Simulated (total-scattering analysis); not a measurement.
# Who sits next to whom in amorphous 67TiO₂–33SnO₂ (mol %)?

Amorphous 67TiO₂–33SnO₂ (mol %) at 300 K, in a periodic box of 498 atoms; classical molecular dynamics, Morse and Coulomb pair potential with partial charges (Pedone, Malavasi, Menziani, Cormack and Segre, J. Phys. Chem. B 110, 11780 (2006)). The density is 3.72 g/cm³. All curves are averages over 8.0 ps. How it was made: 498 atoms placed at random at 4.56 g/cm³, melted at 3500 K for 8 ps, cooled at 100 K/ps. So fast a quench leaves no time for crystals.

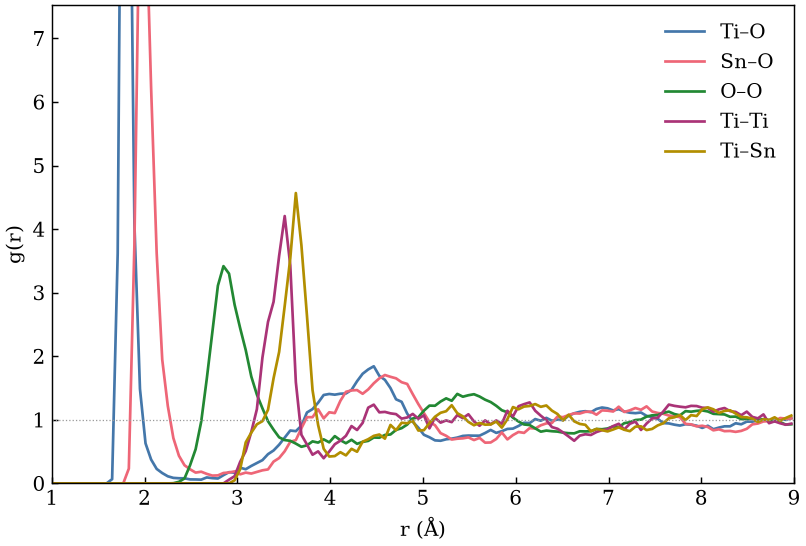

The first peaks of Ti–O and Sn–O run out of the frame, up to g = 16 and 10. Sn–Sn is left out.

**How far apart are the nearest Ti–O neighbours?** 1.79 Å, where the Ti–O curve has its first maximum (its top lies above the frame).

**Up to what distance does the first shell of O around Ti reach?** To the first minimum, 2.56 Å.

**Each Ti has 4.21 O neighbours in that shell. The sample holds 22.3 % Ti and 66.7 % O atoms. How many Ti surround each O?** 4.21 × 22.3/66.7 = 1.41, since both counts are of the same pairs.

Values given without a source come from calculations.

Cost of the run (LAMMPS, dynamics of 27599 steps in all, Ti111Sn55O332, 498 atoms): 73 s of wall time on 1 thread of Intel Xeon Platinum 8488C (Sapphire Rapids), shared host.
